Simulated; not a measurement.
# Infrared lines of GaN

GaN (space group F4̄3m, No. 216), with a = 4.455 Å. The modes were computed with LDA by linear response, at the computed lattice constants. Each line is drawn with a width of 6 cm⁻¹, chosen for the plot; the lines are those of transverse modes, and the longitudinal ones of polar modes lie higher.

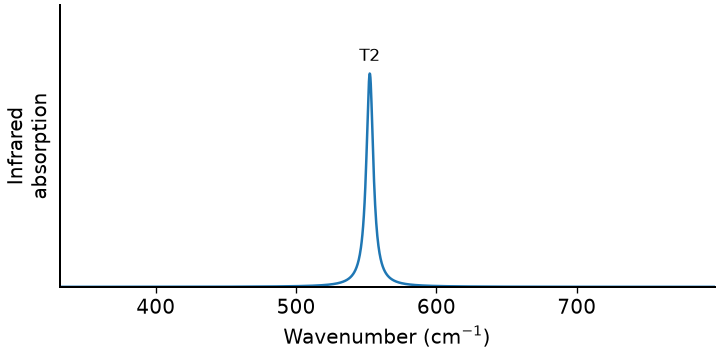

With two atoms in the primitive cell there are 3 optical modes. The two transverse ones lie at 552.5 cm⁻¹; the longitudinal one is lifted by its electric field. The vibrations raise the dielectric constant from 5.76 (electrons alone) to 10.09. By the Lyddane–Sachs–Teller relation the longitudinal partner of the single infrared mode then lies at 731 cm⁻¹.

Run time: 13 s on 4 threads of Arm Neoverse V1, shared host (DFPT phonons, LDA, GaN, 2 atoms, k-mesh 10×10×10, cutoff 420 eV).
